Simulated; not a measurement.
## Single-point calculation of LaGa2Ni

LaGa2Ni (Cmmm, 8 atoms in the cell), computed with DFT, PBE, plane waves, PAW, no spin polarisation.

The structure derives from a Materials Project entry. Figures and captions count atoms from 1; the log counts them from 0 in places.

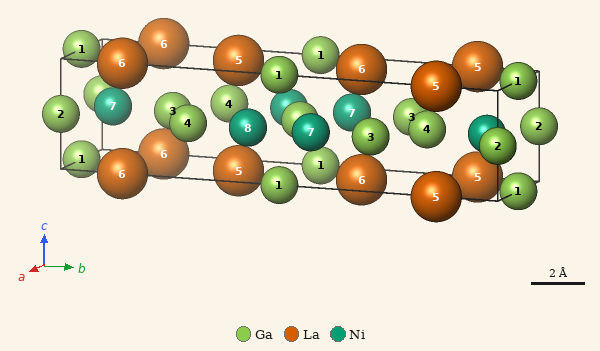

Figure 1. The structure as given in the input (spheres-only view of the cell 2 times as large as that of the calculation, set on its symmetry axes, seen slightly off an axis; atoms are numbered from 1 in the order of the input). An atom can appear more than once, as a periodic image.

**The input**
```yaml
crystal:
  lattice:
    - [2.1357023634, -8.8688714167, 0.0]
    - [2.1357023634, 8.8688714167, 0.0]
    - [0.0, 0.0, 4.2456779875]
  atoms:
    - { symbol: Ga, position: [0.5, 0.5, 0.0] }
    - { symbol: Ga, position: [0.0, 0.0, 0.5] }
    - { symbol: Ga, position: [0.2910194467, 0.7089805533, 0.5] }
    - { symbol: Ga, position: [0.7089805533, 0.2910194467, 0.5] }
    - { symbol: La, position: [0.1408004145, 0.8591995855, 0.0] }
    - { symbol: La, position: [0.8591995855, 0.1408004145, 0.0] }
    - { symbol: Ni, position: [0.4280701699, 0.5719298301, 0.5] }
    - { symbol: Ni, position: [0.5719298301, 0.4280701699, 0.5] }
basis:
  ecutwfc: 420
kpoints:
  mp_grid: { grid: [8, 8, 8] }
hamiltonian:
  xc: pbe
scf:
  occupations: { method: fermi_dirac, width: 0.2 }
  n_extra_bands: 16
output:
  forces: true
  eigenvalues: true
  stress: true
```

Launch command:
```bash
dft run input.yaml --threads 8 --pin off --max-ram 14336MiB --backend cpu --events-out ev --progress --plain --runs-dir out
```

**What the program printed**
```
basis.fft_grid_basis auto: the FFT boxes are laid along the combinations [[1, 1, 0], [0, 1, 0], [0, 0, 1]] of the cell's own vectors, 4.271, 9.122 and 4.246 Å long. The dense box has 30×64×30 points. Along the cell's own vectors, as sized, it would have 64×64×30, 2.13 times as many. Of the 8 symmetry operations that the crystal satisfies within crystal.symmetry.tolerance (time reversal apart; of a slab, those that keep its plane) the dense box along the cell's own vectors carries 8, and the one as laid loses 4 of those. basis.fft_grid_basis: typed keeps the cell's own vectors: state it where this run's energies or levels are differenced outside the engine with another run's, or held beside a run that keeps those vectors.
scf.n_extra_bands = 16 over 55 filled bands (N_el = 110.0): the run solves 71 bands
Engine: dft, aarch64-unknown-linux-gnu
Pseudopotentials: kind: paw
Pseudopotential: Ga, paw, valence charge 13, recommended cutoff 420 eV (normal), Ga.paw
Pseudopotential: La, paw, valence charge 11, recommended cutoff 420 eV (normal), La.paw
Pseudopotential: Ni, paw, valence charge 18, recommended cutoff 420 eV (normal), Ni.paw
Functional definition: PBE
  parameter kappa = 0.804
  parameter beta = 0.06672455060314922
  exchange = pbe_x(kappa = kappa, mu = beta*pi^2/3)
  correlation = pbe_c(beta = beta)
Crystal: 8 atoms, lattice volume = 160.837 Å³
Basis set: ecut = 420 eV, 3129 PW (Γ), FFT grids on a1+a2, a2, a3, exchange–correlation on 60×128×60 points (8 copies of the dense FFT grid, shifted against one another)
Bands: 71, of which v1, the nominal top of the filled ones, is band 55 counted from 1 (54 counted from 0)
Symmetry: 8 space group operations
Space group: Cmmm (ITA 65), of the structure as read, at distance tolerance 5.4e-5 Å
k-points: 105 of 512
Non-local potential: Ga, projectors of the file, l = 0: 2, l = 1: 2, l = 2: 3, l = 3: 1
Non-local potential: La, projectors of the file, l = 0: 3, l = 1: 2, l = 2: 2, l = 3: 3
Non-local potential: Ni, projectors of the file, l = 0: 3, l = 1: 2, l = 2: 3, l = 3: 1
PAW form: soft (Blöchl's): semilocal exchange-correlation on the pseudo side does not see the compensation charge
PAW one-centre angular grid: Ga, 590 points (default); XC on 64 Gauss nodes
PAW one-centre angular grid: La, 590 points (default); XC on 64 Gauss nodes
PAW one-centre angular grid: Ni, 590 points (default); XC on 64 Gauss nodes
Initial density: superposition of atomic densities (neutral atoms: chi_scale 0, normalization atom), corrected by the library's trained network
Initial wavefunctions: pseudopotential atomic-orbital guess
Functional: x = pbe(κ = 0.804, μ = 0.2195149727645171), c = pbe(β = 0.06672455060314922)
SCF iter   1: F=—  HF=-39317.118561 eV  |F-HF|=—  |Δ(HF+E_count)|=         —  Δρ=4.98e-3  dr2=8.88e-2  ethr=1.77e-3  ⟨swp⟩=5.7  Hψ=25130  notcnv=0
preconditioner: auto → Kerker (q_TF=auto, 2.561 Å⁻¹)  [metal: Δε(μ)=0.001 eV  Ē_g=11.622 eV  σ=0.200 eV  W_gap=0.00  n_scr=44 (ndim 8)  ℏωp=27.8 eV  f_vac=0.000  D(μ)=5.53/eV (n_scr^D=44)]
SCF iter   2: F=—  HF=-39317.114274 eV  |F-HF|=—  |Δ(HF+E_count)|=   4.29e-3  Δρ=1.56e-3  dr2=2.58e-2  ethr=8.07e-5  ⟨swp⟩=2.0  Hψ=8820  notcnv=0
SCF iter   3: F=—  HF=-39317.112270 eV  |F-HF|=—  |Δ(HF+E_count)|=   2.00e-3  Δρ=8.78e-4  dr2=4.73e-3  ethr=2.35e-5  ⟨swp⟩=1.4  Hψ=7502  notcnv=0
SCF iter   4: F=—  HF=-39317.111849 eV  |F-HF|=—  |Δ(HF+E_count)|=   4.21e-4  Δρ=2.56e-4  dr2=1.12e-4  ethr=4.30e-6  ⟨swp⟩=2.2  Hψ=12340  notcnv=0
SCF iter   5: F=—  HF=-39317.111815 eV  |F-HF|=—  |Δ(HF+E_count)|=   3.43e-5  Δρ=1.56e-4  dr2=3.96e-5  ethr=1.02e-7  ⟨swp⟩=2.0  Hψ=12296  notcnv=0
SCF iter   6: F=—  HF=-39317.111831 eV  |F-HF|=—  |Δ(HF+E_count)|=   1.61e-5  Δρ=3.41e-5  dr2=3.01e-6  ethr=3.60e-8  ⟨swp⟩=2.0  Hψ=10815  notcnv=0
SCF iter   7: F=—  HF=-39317.111831 eV  |F-HF|=—  |Δ(HF+E_count)|=   3.45e-7  Δρ=1.85e-5  dr2=5.40e-7  ethr=2.73e-9  ⟨swp⟩=2.0  Hψ=13367  notcnv=0
SCF iter   8: F=-39317.111831 eV  HF=-39317.111831 eV  |F-HF|=3.05e-8  |Δ(HF+E_count)|=   2.21e-8  Δρ=4.60e-6  dr2=5.82e-8  ethr=9.09e-11  ⟨swp⟩=6.9  Hψ=29587  notcnv=0
SCF 1 converged in 8 iterations: F = -39317.111831 eV  dr2 = 5.82e-8
  greatest PAW one-centre occupation: 1.001 electrons in one spin orbital (limit 2), on the Ni atom at site 7 (counted from 0), in its partial waves of l = 1
```

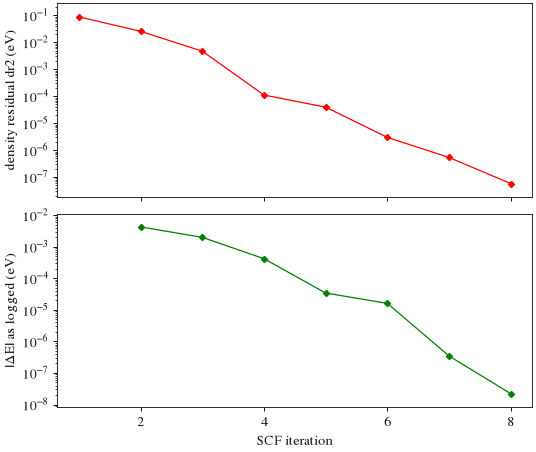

Figure 2. Convergence of the self-consistent field: density residual dr2 and size of the energy change against the SCF iteration. The residual falls at every step.

```
SCF converged after 8 iterations
Free energy (F): -39317.111831 eV
Harris-Foulkes:  -39317.111831 eV  (|F-HF|=3.05e-8)
Internal energy: -39316.378454 eV  (E = F + TS)
E sigma→0 (E₀):  -39316.745143 eV
Entropy (-TS):   -0.733378 eV (-91.672 meV/atom)
Fermi energy:    11.885237 eV
--- Per-component energies (eV) ---
  E_band       = -867.316457
  E_kinetic    = 1415.379681
  E_local      = -19496.751611  (includes V_loc(G=0)·N_el)
  E_nonlocal   = 3155.189330
  E_hartree    = 8811.484016
  E_xc         = -727.235430
  E_vxc        = -748.937999  (∫ρ·V_xc dr)
  E_paw        = -22042.679695  (= ΣΔE_a)
  E_vpaw       = -2815.188213  (= ΣTr[D̂ρ^β])
  E_aug_tail   = 0.000524  (compensation charges beyond the density's cutoff)
  E_ewald      = -10431.765269
  E_smearing   = -0.733378  (= −TS)
  E_closure    = 0.000000  (closes the sum)
  Σ components = -39317.111831   (vs F -39317.111831, Δ=0.00e0)
--- Forces (eV/Å), atoms counted from 1 ---
  atom   1  Ga    -0.00000000     0.00000000     0.00000000
  atom   2  Ga     0.00000000     0.00000000     0.00000000
  atom   3  Ga     0.00000000    -0.01131408     0.00000000
  atom   4  Ga     0.00000000     0.01131408     0.00000000
  atom   5  La     0.00000000    -0.06524414     0.00000000
  atom   6  La     0.00000000     0.06524414     0.00000000
  atom   7  Ni     0.00000000    -0.00262321     0.00000000
  atom   8  Ni     0.00000000     0.00262321     0.00000000
  max |Σ_I F_I| component: 1.26e-29 eV/Å
--- Stress (GPa, compression-positive) ---
        0.209410       0.000000       0.000000
        0.000000      -0.090334       0.000000
        0.000000       0.000000       0.401750
  P = ⅓ Tr σ = 0.1736 GPa (1.736 kbar)
--- Band table (eV; the first three rows and the last of 105) ---
  k-point 0: bands = ["-91.1852", "-91.1811", "-51.6133", "-51.5968", "-51.5925", "-51.5747", "-51.5704", "-51.5677", "-20.4785", "-20.4674", "-4.4791", "-4.2357", "-4.1324", "-4.1316", "-4.1207", "-4.0943", "-2.7507", "-2.7257", "-2.6348", "-2.6131", "-2.6123", "-2.5455", "-2.5372", "-2.5368", "-2.5265", "-2.4995", "-2.4751", "-2.4696", "-2.4414", "-2.4106", "-2.3728", "-2.2914", "-2.2902", "-2.2819", "-2.2527", "-2.1619", "2.7062", "4.4095", "6.5413", "7.8063", "8.7724", "8.7900", "9.0496", "9.2846", "9.3566", "10.0250", "10.1758", "10.3968", "10.4612", "10.4864", "11.4745", "11.5212", "11.5523", "11.8799", "11.9404", "12.2608", "12.6901", "12.8424", "13.8187", "13.8789", "13.8934", "13.9583", "14.0425", "14.0820", "14.1861", "14.2032", "14.2042", "14.2091", "14.2826", "14.4080", "14.5070"]
  k-point 1: bands = ["-91.1852", "-91.1811", "-51.6133", "-51.5968", "-51.5925", "-51.5747", "-51.5704", "-51.5677", "-20.4760", "-20.4651", "-4.4660", "-4.2329", "-4.1797", "-4.1751", "-4.1313", "-4.0912", "-2.7390", "-2.7168", "-2.6272", "-2.6116", "-2.6105", "-2.5500", "-2.5404", "-2.5398", "-2.5291", "-2.4966", "-2.4799", "-2.4617", "-2.4395", "-2.4251", "-2.3730", "-2.2890", "-2.2881", "-2.2856", "-2.2530", "-2.1642", "2.8527", "4.4361", "6.7156", "7.4466", "8.8157", "8.8370", "9.0656", "9.3612", "9.4182", "10.0007", "10.1302", "10.3947", "10.4499", "10.5663", "11.1058", "11.4384", "11.5419", "11.5786", "11.9599", "12.6088", "12.7369", "13.2240", "13.4064", "13.8249", "13.8251", "13.8745", "13.9797", "14.1068", "14.1755", "14.1843", "14.2374", "14.2550", "14.2780", "14.4180", "14.4955"]
  k-point 2: bands = ["-91.1852", "-91.1811", "-51.6133", "-51.5969", "-51.5925", "-51.5747", "-51.5704", "-51.5677", "-20.4700", "-20.4594", "-4.4341", "-4.3160", "-4.2799", "-4.2246", "-4.1286", "-4.0838", "-2.7054", "-2.6923", "-2.6069", "-2.6055", "-2.6046", "-2.5635", "-2.5492", "-2.5477", "-2.5331", "-2.4942", "-2.4897", "-2.4655", "-2.4446", "-2.4383", "-2.3733", "-2.2961", "-2.2820", "-2.2795", "-2.2538", "-2.1706", "3.2641", "4.4974", "6.6329", "7.1858", "8.9624", "8.9754", "9.0834", "9.4327", "9.5615", "9.9227", "10.0538", "10.2967", "10.3461", "10.3540", "10.8384", "11.2894", "11.5915", "11.6032", "12.0272", "12.2645", "12.9049", "13.0649", "13.6217", "13.6772", "13.6899", "13.7541", "13.9506", "14.1451", "14.1542", "14.1839", "14.1857", "14.2788", "14.3205", "14.4159", "14.4357"]
  k-point 104: bands = ["-91.1852", "-91.1811", "-51.6133", "-51.5969", "-51.5925", "-51.5747", "-51.5704", "-51.5677", "-20.4603", "-20.4525", "-4.4772", "-4.4427", "-4.3498", "-4.2530", "-4.1150", "-4.0838", "-2.6235", "-2.6205", "-2.5920", "-2.5891", "-2.5849", "-2.5823", "-2.5704", "-2.5680", "-2.5453", "-2.5445", "-2.5360", "-2.4813", "-2.4456", "-2.4282", "-2.3723", "-2.3042", "-2.2744", "-2.2628", "-2.2545", "-2.1823", "4.3767", "4.6355", "5.1050", "8.0928", "8.8644", "8.9260", "9.1705", "9.6388", "9.7014", "9.7066", "10.1484", "10.2326", "10.3234", "10.4128", "10.5146", "10.5177", "10.6628", "11.5926", "11.7969", "13.0613", "13.1411", "13.2444", "13.3991", "13.5715", "13.7036", "14.0374", "14.0568", "14.0594", "14.1153", "14.1172", "14.2156", "14.2541", "14.2692", "14.2809", "14.3664"]
```

**Key numbers**

| quantity | value |
| --- | --- |
| outcome | converged |
| space group (tolerance 0.01 Å) | Cmmm (65) |
| electrons treated | 110 |
| free energy | −39317.1118 eV |
| Fermi energy | 11.885 eV |
| gap on the k-point mesh | none (metallic) |
| pressure | 0.17 GPa |
| largest force (length of the vector) | 0.065 eV/Å |
| hardware | 8 threads of Arm Neoverse V1, 24 GiB of memory available, shared host |
| wall time | 14 s (CPU time 99 s) |
| peak memory | 1.4 GiB |

**Remarks**

Settings chosen away from the usual ones: scf.n_extra_bands set to 16; scf.occupations.method set to fermi_dirac (from gaussian); scf.occupations.width set to 0.2 (from 0.05). These settings are looser than, or depart from, a standard set-up, so the numbers are not reference values for this system. The run has no spin polarisation, so a magnetic state may lie lower.
